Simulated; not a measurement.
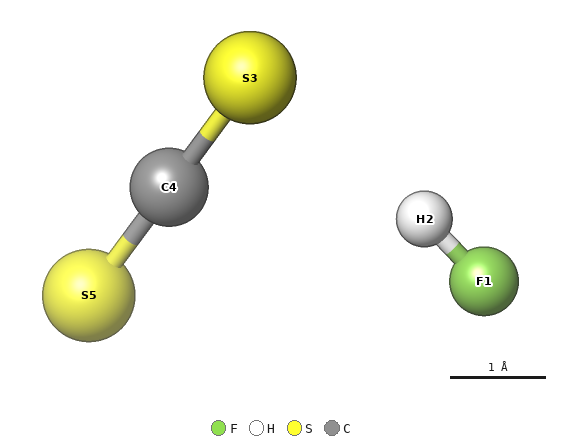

**Figure 1.** The structure as given in the input (ball-and-stick view, seen at a tilt; atoms are numbered from 1 in the order of the input).

**Single-point calculation, with input and output: CHFS2**

System: CHFS2, SMILES F.S=C=S.
Method: RKS wB97M-V/def2-TZVPPD.

The geometry is a complex of two molecules. The geometry comes from this level: PBE0-D4/def2-TZVP.

Input file:
```yaml
crystal:
  periodic: [false, false, false]
  atoms:
    - {symbol: F, position_ang: [-0.038507, -0.209157, -2.225495]}
    - {symbol: H, position_ang: [0.110896, 0.298482, -1.464593]}
    - {symbol: S, position_ang: [0.412188, 1.345187, 0.658789]}
    - {symbol: C, position_ang: [-0.025737, -0.034871, 1.230853]}
    - {symbol: S, position_ang: [-0.458840, -1.399541, 1.800444]}
basis:
  gaussian: {orbitals: "def2-TZVPPD.json"}
hamiltonian: {xc: {name: wB97M-V}}
```

Hardware: 2 CPU threads, shared host.

Launch command:
```bash
dft run in.yaml --threads 2 --pin off --events-out ev --progress --plain --max-ram 5222MiB
```

What the program printed:
```
Functional definition: wB97M-V
  name "wB97M-V"
  cite "Mardirossian & Head-Gordon, J. Chem. Phys. 144, 214110 (2016) doi:10.1063/1.4952647"
  cite "Becke, J. Chem. Phys. 107, 8554 (1997) doi:10.1063/1.475007"
  cite "Vydrov & Van Voorhis, J. Chem. Phys. 133, 244103 (2010) doi:10.1063/1.3521275"
  # Of w^i u^j: cxij and so on, Table III.
  parameter omega = 0.3/bohr
  parameter cx = 0.15
  parameter cx01 = 1.007
  parameter cx10 = 0.259
  parameter css00 = 0.443
  parameter css04 = -1.437
  parameter css10 = -4.535
  parameter css20 = -3.390
  parameter css43 = 4.278
  parameter cos00 = 1.000
  parameter cos10 = 1.358
  parameter cos20 = 2.924
  parameter cos21 = -8.812
  parameter cos60 = -1.390
  parameter cos61 = 9.142
  parameter b = 6.0
  parameter c = 0.01
  gx(w, u) = 1 - cx + cx01*u + cx10*w
  gss(w, u) = css00 + css04*u^4 + css10*w + css20*w^2 + css43*w^4*u^3
  gos(w, u) = cos00 + cos10*w + (cos20 + cos21*u)*w^2 + (cos60 + cos61*u)*w^6
  exchange = spin_sum(e_x_unif_sr(omega)*gx(b97_w, b97_u_x)) + cx*exact_x_sr(omega) + exact_x_lr(omega)
  correlation = spin_sum(e_c_pw_mod_same_spin*gss(b97_w, b97_u_same))
      + integral(e_c_pw_mod_opposite_spin*gos(b97_w_opposite, b97_u_opposite)) + vv10(b, c)
1066 factors; their error is unknown
241 factors; integrals over basis functions are off by at most 5.9e-5 eV
mean field evaluation 1: about -25439.5118 eV, gradient 3.2e1 eV
mean field evaluation 2: about -25439.5304 eV, gradient 3.6e1 eV
mean field evaluation 4: about -25441.0951 eV, gradient 7.0e-1 eV
mean field evaluation 8: about -25441.1299 eV, gradient 1.7e-1 eV
mean field evaluation 16: about -25441.1300 eV, gradient 7.1e-5 eV
mean field -25441.12997675 eV, -934.9442820282 hartree, gradient 7.1e-5 eV, S^2 0.000000; 0 other end points of the search recorded, 0 dependent functions left out
reference -25441.13005956 eV, -934.9442850713 hartree; 24, 24 occupied and 172, 172 virtual orbitals, 1066 factors
Total energy: -25441.13005956 eV, -934.9442850713 hartree
```

Key numbers:

```tsv
quantity	value
outcome	converged
total energy	−25441.1301 eV
SCF solution under orbital rotations	stable
wall time	8.5 s (CPU time 17 s)
peak memory	0.56 GiB
```
